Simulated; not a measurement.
# Magnetocrystalline anisotropy of EuNiGe3

Spin–orbit coupling ties the moments of EuNiGe3 to the lattice. Along which direction, and how strongly?

Calculated with an electronic-structure code; PBEsol with U = 6 eV on Eu f; plane-wave spin-polarised DFT, collinear, default PAW files, self-consistent single point.

### Step 1. The structure

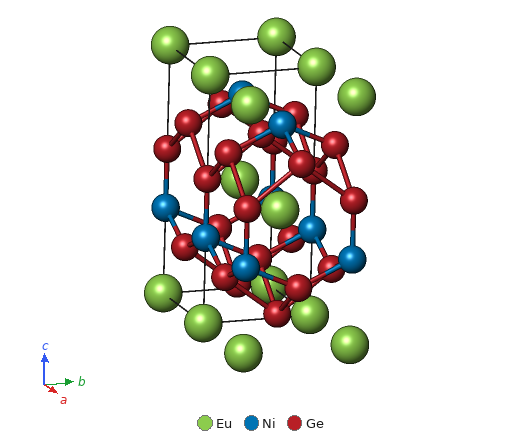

The cell as given, slightly off an axis (europium green, nickel blue, germanium red). 2×1×1 cells are drawn. This picture shows the conventional cell, with its axes. Some periodic images of atoms are drawn too.

### Step 2. The magnetic state

The anisotropy is taken about the ferromagnetic state from the start «ferro ++», the lowest with moments of 1 typed order that finished (3 did not); other orders were not tried. Wavevectors q are in fractions of the reciprocal vectors of the smallest cell of the crystal, not of the conventional one.

input.yaml

```yaml
crystal:
  lattice:
    - [-2.16576158, 2.16576158, 4.90647987]
    - [2.16576158, -2.16576158, 4.90647987]
    - [2.16576158, 2.16576158, -4.90647987]
  atoms:
    - { symbol: Eu, position: [0.00163299, 0.00163299, 0.0], spin: 7.0 }
    - { symbol: Ni, position: [0.34593768, 0.34593768, 0.0], spin: 1.0 }
    - { symbol: Ge, position: [0.24737291, 0.74737291, 0.5] }
    - { symbol: Ge, position: [0.74737291, 0.24737291, 0.5] }
    - { symbol: Ge, position: [0.58318451, 0.58318451, 0.0] }
magnetization:
  spin_polarized: true
kpoints:
  mp_grid: { grid: [12, 12, 12] }
hamiltonian:
  xc: pbesol
  hubbard: { sites: [{ species: Eu, l: f, u_eff: 6.0 }] }
scf:
  occupations: { method: fermi_dirac, width: 0.15 }
checkpoint:
  write: ground.run
  compress: false
  write_wavefunctions: false
  write_every: 100000
output:
  write_density: true
  write_potential: true
  elf: true
  volumetric_format: npy
```

Run with:

```bash
$ dft run input.yaml --threads 4 --pin off --max-ram 8192MiB --backend cpu --events-out ev --progress --plain --runs-dir out
```

Numbers of over 12 decimals in the logs are rounded to 6 here.

What it wrote:

```text
Eu: projections on atomic orbitals take those of the free atom [Kr 4d10] 4f7 5s2 5p6 5d0 6s2, of charge +0.00 (hamiltonian.pseudopotentials.projection_atoms); the dataset's partial waves leave at most 1.0e-3 of an orbital's norm unspanned inside its sphere
Ni: projections on atomic orbitals take those of the free atom [Ne] 3s2 3p6 3d8 4s2, of charge +0.00 (hamiltonian.pseudopotentials.projection_atoms); the dataset's partial waves leave at most 1.6e-6 of an orbital's norm unspanned inside its sphere
Ge: projections on atomic orbitals take those of the free atom [Ar] 3d10 4s2 4p2, of charge +0.00 (hamiltonian.pseudopotentials.projection_atoms); the dataset's partial waves leave at most 1.2e-6 of an orbital's norm unspanned inside its sphere
band count auto-derived: 52 (N_el = 77.0; filled up to band 39; 51 by the electrons, moments and atoms)
Engine: dft, aarch64-unknown-linux-gnu
Pseudopotentials: kind: paw
Pseudopotential: Eu, paw, valence charge 17, recommended cutoff 420 eV (normal), Eu.paw
Pseudopotential: Ni, paw, valence charge 18, recommended cutoff 420 eV (normal), Ni.paw
Pseudopotential: Ge, paw, valence charge 14, recommended cutoff 420 eV (normal), Ge.paw
Functional definition: PBEsol
  exchange = pbesol_x
  correlation = pbesol_c
Crystal: 5 atoms, lattice volume = 92.056 Å³
Basis set: ecut = 420 eV, 1761 PW (Γ)
Bands: 52, of which v1, the nominal top of the filled ones, is band 39 counted from 1 (38 counted from 0)
Symmetry: 8 space group operations
Space group: I4mm (ITA 107), of the structure as read, at distance tolerance 4.5e-5 Å
Magnetic group: BNS 107.227 (UNI 887), of the structure as read, at distance tolerance 4.5e-5 Å
k-points: 163 of 1728 (time reversal used)
Non-local potential: Eu, projectors of the file, l = 0: 3, l = 1: 2, l = 2: 2, l = 3: 3
Non-local potential: Ni, projectors of the file, l = 0: 3, l = 1: 2, l = 2: 3, l = 3: 1
Non-local potential: Ge, projectors of the file, l = 0: 2, l = 1: 2, l = 2: 3, l = 3: 1
PAW form: soft (Blöchl's): semilocal exchange-correlation on the pseudo side does not see the compensation charge
PAW frozen core: Eu, regenerated for the run's functional, and the local potential with it (the file was generated under x = pbe(κ = 0.804, μ = 0.219515), c = pbe(β = 0.066725))
PAW frozen core: Ni, regenerated for the run's functional, and the local potential with it (the file was generated under x = pbe(κ = 0.804, μ = 0.219515), c = pbe(β = 0.066725))
PAW frozen core: Ge, regenerated for the run's functional, and the local potential with it (the file was generated under x = pbe(κ = 0.804, μ = 0.219515), c = pbe(β = 0.066725))
PAW one-centre angular grid: Eu, 590 points (default); XC on 64 Gauss nodes
PAW one-centre angular grid: Ni, 590 points (default); XC on 64 Gauss nodes
PAW one-centre angular grid: Ge, 590 points (default); XC on 64 Gauss nodes
Initial density: superposition of atomic densities (chi_scale 0.1, normalization cell)
Starting moments: Σ|m| = 1 μB on 1 of 5 sites
Initial wavefunctions: pseudopotential atomic-orbital guess
Functional: x = pbesol(κ = 0.804, μ = 0.123457), c = pbesol(β = 0.046)
SCF iter   1: F=—  HF=-27232.081420 eV  |F-HF|=—  |Δ(HF+E_count)|=         —  Δρ=8.93e-2 (↑3.60e-2 ↓8.93e-2)  dr2=1.03e1  dr2_m=1.73e0  M=6.920 μB ∫|m|=7.110 μB  β_m=0.30  ethr=3.10e-3  ⟨swp⟩=6.0  Hψ=57829  notcnv=0  defer=121
preconditioner: auto → Kerker (q_TF=auto, 2.648 Å⁻¹)  [metal: Δε(μ)=0.001 eV  Ē_g=18.729 eV  σ=0.150 eV  W_gap=0.00  n_scr=32 (ndim 8)  ℏωp=31.7 eV  f_vac=0.000  D(μ)=1.40/eV (n_scr^D=10)]
spin=Collinear: Kerker preconditioning applied to the charge; magnetization (m = ρ↑ − ρ↓) channel mixes plain (no charge-response kernel on spin).
[...]
spin=Collinear: Kerker preconditioning applied to the charge; magnetization (m = ρ↑ − ρ↓) channel mixes plain (no charge-response kernel on spin).
SCF iter   2: F=—  HF=-27232.541160 eV  |F-HF|=—  |Δ(HF+E_count)|=         —  Δρ=1.74e-3 (↑1.74e-3 ↓1.61e-3)  dr2=8.82e-3  dr2_m=2.86e-5  M=6.962 μB ∫|m|=7.167 μB  β_m=0.30  ethr=6.87e-8  ⟨swp⟩=3.0  Hψ=35302  notcnv=0
Mixer restart at iter 2: flushing history
SCF iter   3: F=—  HF=-27232.540942 eV  |F-HF|=—  |Δ(HF+E_count)|=   2.18e-4  Δρ=1.49e-3 (↑1.49e-3 ↓1.43e-3)  dr2=5.06e-3  dr2_m=1.21e-6  M=6.961 μB ∫|m|=7.164 μB  β_m=0.23  ethr=6.87e-8  ⟨swp⟩=3.0  Hψ=34956  notcnv=0
SCF iter   4: F=—  HF=-27232.540462 eV  |F-HF|=—  |Δ(HF+E_count)|=   4.80e-4  Δρ=1.51e-4 (↑1.51e-4 ↓9.72e-5)  dr2=1.44e-4  dr2_m=1.33e-6  M=6.961 μB ∫|m|=7.165 μB  β_m=0.34  ethr=6.87e-8  ⟨swp⟩=3.0  Hψ=32000  notcnv=0
SCF iter   5: F=—  HF=-27232.540435 eV  |F-HF|=—  |Δ(HF+E_count)|=   2.67e-5  Δρ=5.90e-5 (↑5.56e-5 ↓5.90e-5)  dr2=3.37e-5  dr2_m=8.72e-8  M=6.961 μB ∫|m|=7.165 μB  β_m=0.57  ethr=6.87e-8  ⟨swp⟩=2.0  Hψ=23007  notcnv=0
SCF iter   6: F=—  HF=-27232.540428 eV  |F-HF|=—  |Δ(HF+E_count)|=   7.51e-6  Δρ=9.09e-5 (↑9.09e-5 ↓8.12e-5)  dr2=1.97e-5  dr2_m=1.82e-7  M=6.961 μB ∫|m|=7.165 μB  β_m=0.79  ethr=4.38e-8  ⟨swp⟩=2.0  Hψ=21402  notcnv=0
SCF iter   7: F=—  HF=-27232.540427 eV  |F-HF|=—  |Δ(HF+E_count)|=   4.48e-7  Δρ=2.73e-5 (↑2.73e-5 ↓2.30e-5)  dr2=1.94e-6  dr2_m=3.97e-8  M=6.961 μB ∫|m|=7.165 μB  β_m=0.89  ethr=2.56e-8  ⟨swp⟩=2.0  Hψ=19690  notcnv=0
SCF iter   8: F=—  HF=-27232.540428 eV  |F-HF|=—  |Δ(HF+E_count)|=   2.60e-7  Δρ=3.06e-5 (↑3.06e-5 ↓2.97e-5)  dr2=2.67e-6  dr2_m=4.12e-10  M=6.960 μB ∫|m|=7.165 μB  β_m=0.89  ethr=2.52e-9  ⟨swp⟩=1.8  Hψ=19120  notcnv=0
SCF iter   9: F=—  HF=-27232.540427 eV  |F-HF|=—  |Δ(HF+E_count)|=   2.03e-7  Δρ=2.95e-6 (↑2.89e-6 ↓2.95e-6)  dr2=2.63e-8  dr2_m=2.88e-11  M=6.960 μB ∫|m|=7.164 μB  β_m=0.75  ethr=2.52e-9  ⟨swp⟩=1.8  Hψ=17656  notcnv=0
SCF iter  10: F=-27232.540427 eV  HF=-27232.540427 eV  |F-HF|=2.40e-9  |Δ(HF+E_count)|=   6.07e-9  Δρ=1.17e-6 (↑1.17e-6 ↓1.01e-6)  dr2=3.73e-9  dr2_m=9.74e-12  M=6.960 μB ∫|m|=7.164 μB  ethr=3.42e-11  ⟨swp⟩=1.9  Hψ=51395  notcnv=0
SCF 1 converged in 10 iterations: F = -27232.540427 eV  dr2 = 3.73e-9
[...]
the search or the solves at the SCF's close seem to have found levels that the self-consistency loop had missed (the run counts 1). By its estimate they hold under 1e-12 electrons; where the run keeps them, the occupations were computed again with them
SCF converged after 22 iterations (12 of them in the search for the orbital order of the open f shells)
Magnetization: 6.9605 μB (41.9802 up, 35.0198 down)
Absolute magnetization: 7.1636 μB (∫|ρ↑−ρ↓|, with the PAW one-centre terms)
Spin contamination: 0.1500 ħ² per cell (⟨S²⟩ above its minimum at these occupations)
Per-site moments (μB) at R_I (Å): [(6.875800, 1.305839), (-0.030480, 0.960339), (-0.012819, 0.978419), (-0.012819, 0.978419), (-0.010949, 0.960339)]
Free energy (F): -27232.540427 eV
Harris-Foulkes:  -27232.540427 eV  (|F-HF|=2.40e-9)
Internal energy: -27232.415026 eV  (E = F + TS)
E sigma→0 (E₀):  -27232.477726 eV
Entropy (-TS):   -0.125402 eV (-25.080 meV/atom)
Fermi energy:    13.078861 eV
--- Per-component energies (eV) ---
  E_band       = -609.778172
  E_kinetic    = 974.572960
  E_local      = -12595.220136  (includes V_loc(G=0)·N_el)
  E_nonlocal   = 2374.112186
  E_hartree    = 5427.306375
  E_xc         = -488.496157
  E_vxc        = -510.047757  (∫ρ·V_xc dr)
  E_hubbard    = 0.232222  (on-site DFT+U / exact-exchange correction)
  E_vhub       = -20.399147  (the Hubbard potential's part of the band-sum identity)
  E_paw        = -13820.190125  (= ΣΔE_a)
  E_vpaw       = -1687.408113  (= ΣTr[D̂ρ^β])
  E_aug_tail   = 0.001411  (compensation charges beyond the density's cutoff)
  E_ewald      = -9108.271691
  E_core_change = 3.537929  (= ΣΔE_core)
  E_smearing   = -0.125402  (= −TS)
  E_closure    = 0.000000  (closes the sum)
  Σ components = -27232.540427   (vs F -27232.540427, Δ=0.00e0)
--- Band table (eV; the first three rows and the last of 326) ---
  k-point 0 ↑: bands = [... 35 lower, 11.1856, 11.2877, 11.3724, 11.4216, 11.5895, 11.5895, 13.3021, 13.6199, ... 9 higher]
  k-point 1 ↑: bands = [... 35 lower, 11.1849, 11.2447, 11.3717, 11.3875, 11.6712, 11.7426, 12.7758, 12.8570, ... 9 higher]
  k-point 2 ↑: bands = [... 35 lower, 11.1806, 11.2347, 11.3596, 11.4090, 11.7117, 11.8614, 11.8962, 12.8430, ... 9 higher]
  k-point 162 ↓: bands = [... 35 lower, 14.8651, 14.8651, 15.3274, 15.8132, 16.2730, 16.2730, 16.4299, 17.3267, ... 9 higher]
Occupation matrices written to <dir>
```

Wall time 2.4 min (4 threads of Arm Neoverse V2, shared host); peak memory 1.7 GiB.

In the SCF lines HF is the Harris–Foulkes energy and dr2 the Hartree energy of the density residual, in eV; the loop may stop once dr2 is under the threshold and the program's other checks hold. Hψ counts applications of the Hamiltonian.

Site moment by atom:

```csv
atom,site moment (μB)
Eu1,6.88
Ni2,-0.03
Ge3,-0.01
Ge4,-0.01
Ge5,-0.01
```

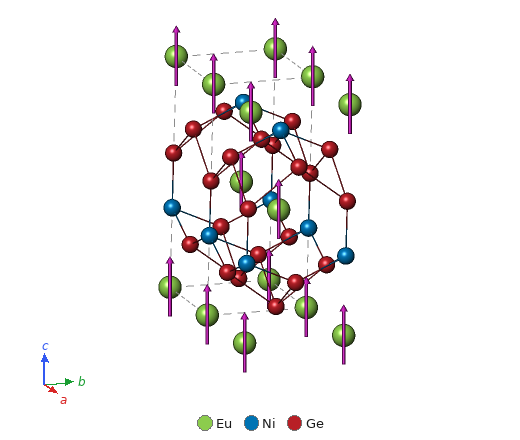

Site moment as arrows, the longest 6.88 μB. Up and down stand for the sign. Arrows give size and sign along the axis of quantisation, drawn up and down the page. 2×1×1 conventional cells are drawn. Some periodic images of atoms are drawn too.

### Step 3. Anisotropy on a 8×8×8 mesh

Without spin–orbit coupling the computed energy does not depend on the moments' direction. This run adds it in second variation and turns the moments along several directions.

input.yaml

```yaml
crystal:
  lattice:
    - [-2.16576158, 2.16576158, 4.90647987]
    - [2.16576158, -2.16576158, 4.90647987]
    - [2.16576158, 2.16576158, -4.90647987]
  atoms:
    - { symbol: Eu, position: [0.00163299, 0.00163299, 0.0], spin: 6.9 }
    - { symbol: Ni, position: [0.34593768, 0.34593768, 0.0] }
    - { symbol: Ge, position: [0.24737291, 0.74737291, 0.5] }
    - { symbol: Ge, position: [0.74737291, 0.24737291, 0.5] }
    - { symbol: Ge, position: [0.58318451, 0.58318451, 0.0] }
magnetization:
  spin_polarized: true
kpoints:
  mp_grid: { grid: [12, 12, 12] }
hamiltonian:
  xc: pbesol
  hubbard: { sites: [{ species: Eu, l: f, u_eff: 6.0 }] }
scf:
  occupations: { method: fermi_dirac, width: 0.15 }
  lower_state_search: "off"
output:
  eigenstates:
    nscf_kmesh: { grid: [8, 8, 8] }
    top_band: c117
    magnetocrystalline_anisotropy: {}
checkpoint:
  read: ground.run
```

What it wrote:

```text
Warning: checkpoint.read: spin seed differs: saved …, current …; the loaded state replaces the seed-built initial guess (but the starting_ns of a DFT+U solve that opens without the state's occupation matrices), so the run may converge into the producing seed's basin, or, where the symmetry group that follows from this deck's starting moments and starting_ns does not hold the saved magnetisation, lose that magnetisation at its first build. Where atoms have moved since the state was saved, this difference can also decide whether moments are moved with them. A self-consistent run of this deck without the state starts from its starting moments and, under a DFT+U term, its starting_ns
[...]
Crystal: 5 atoms, lattice volume = 92.056 Å³
Basis set: ecut = 420 eV, 1761 PW (Γ)
Bands: 52, of which v1, the nominal top of the filled ones, is band 39 counted from 1 (38 counted from 0)
Symmetry: 8 space group operations
[...]
k-points: 163 of 1728 (time reversal used)
[...]
Stability of the state it starts from, as read at its close in the collinear treatment: not read negative (Ritz values of 1 − χ₀K, real part plus size of imaginary part, from 1.0 to 1.1, by its mixing steps under the symmetry group of the SCF that read it); its run was given moments
[...]
SCF iter   1: F=—  HF=-27232.540444 eV  |F-HF|=—  |Δ(HF+E_count)|=         —  Δρ=1.46e-6 (↑1.26e-6 ↓1.46e-6)  dr2=4.69e-9  dr2_m=2.38e-11  M=6.960 μB ∫|m|=7.164 μB  β_m=0.30  ethr=1.32e-7  ⟨swp⟩=3.5  Hψ=110737  notcnv=0
eigensolver tolerance schedule: the retry pair's looser diagonalisation over-reported the residual by 21736.81 of it (diagonalisation noise at 13.01 of the residual, at the tolerance the schedule requests for it); recorded, not acted on — ethr = c·dr2/N_el stays at c = 1.0e-1
[...]
SCF iter   2: F=—  HF=-27232.540427 eV  |F-HF|=—  |Δ(HF+E_count)|=   1.68e-5  Δρ=1.12e-6 (↑1.05e-6 ↓1.12e-6)  dr2=3.26e-9  dr2_m=3.06e-11  M=6.960 μB ∫|m|=7.164 μB  β_m=0.26  ethr=6.09e-12  ⟨swp⟩=8.4  Hψ=73795  notcnv=0
SCF iter   3: F=-27232.540427 eV  HF=-27232.540427 eV  |F-HF|=3.38e-10  |Δ(HF+E_count)|=  3.31e-10  Δρ=6.57e-7 (↑6.57e-7 ↓4.73e-7)  dr2=1.06e-9  dr2_m=2.07e-11  M=6.960 μB ∫|m|=7.164 μB  ethr=4.23e-12  ⟨swp⟩=1.3  Hψ=39305  notcnv=0
SCF 1 converged in 3 iterations: F = -27232.540427 eV  dr2 = 1.06e-9
[...]
NSCF: frozen V_eff on 59 k-points
Magnetocrystalline anisotropy: 0 of 59 k-points coupled
Magnetocrystalline anisotropy: 43 of 59 k-points coupled
Magnetocrystalline anisotropy: 59 of 59 k-points coupled
WARN: output.eigenstates.magnetocrystalline_anisotropy: its error can be most of it. The directions' energies differ by 9.25e-6 eV, and taking the induced magnetisation to first order in the spin–orbit coupling leaves an estimated error of 1.04e-4 eV. Compare self-consistent runs with magnetization.spin_orbit
SCF converged after 3 iterations
Magnetization: 6.9605 μB (41.9802 up, 35.0198 down)
Absolute magnetization: 7.1636 μB (∫|ρ↑−ρ↓|, with the PAW one-centre terms)
[...]
Per-site moments (μB) at R_I (Å): [(6.875802, 1.305839), (-0.030480, 0.960339), (-0.012819, 0.978419), (-0.012819, 0.978419), (-0.010949, 0.960339)]
Free energy (F): -27232.540427 eV
[...]
Internal energy: -27232.415026 eV  (E = F + TS)
E sigma→0 (E₀):  -27232.477726 eV
Entropy (-TS):   -0.125402 eV (-25.080 meV/atom)
Fermi energy:    13.078861 eV
[...]
--- Band table (eV; the first three rows and the last of 326) ---
  k-point 0 ↑: bands = [... 35 lower, 11.1856, 11.2877, 11.3724, 11.4216, 11.5895, 11.5895, 13.3021, 13.6199, ... 9 higher]
  k-point 1 ↑: bands = [... 35 lower, 11.1849, 11.2447, 11.3717, 11.3875, 11.6712, 11.7426, 12.7758, 12.8570, ... 9 higher]
  k-point 2 ↑: bands = [... 35 lower, 11.1806, 11.2347, 11.3596, 11.4090, 11.7117, 11.8614, 11.8962, 12.8430, ... 9 higher]
  k-point 162 ↓: bands = [... 35 lower, 14.8651, 14.8651, 15.3274, 15.8132, 16.2730, 16.2730, 16.4299, 17.3267, ... 9 higher]
Occupation matrices written to <dir>
```

Wall time 2.6 min (4 threads); peak memory 1.7 GiB; 10 min of CPU time.

Read from the output:

```yaml
free_energy: -27232.5404 eV
magnetization: 6.960 μB
symmetry_operations: 8
final_state: ferromagnetic
electrons_in_the_hubbard_shells: 6.955 electrons
kernel_scale: 1.004
goldstone_residual: 0.006241
uniaxial_constants_k1_k2: -0.01230, 0.008643 meV
k1_k2_by_tetrahedra: 0.04469, 0.01619 meV
```

(Part 1 of 2 ends here.)

[Logs and program files are shortened in this print: banners, set-up blocks, solver, clock and traceback lines can be left out without a mark of their own.]

[Logs are printed without paths, hosts, clocks, repeated set-up lines and the standing remarks that a program may print on its own settings, such as how far it seeks lower states.]

[Hosts, paths, dates, database ids (printed as entryN), source tags and the programs' standing remarks are cut or masked in the printed files.]

[Where a cell is said to come from a database of computed structures, the database is the Materials Project.]
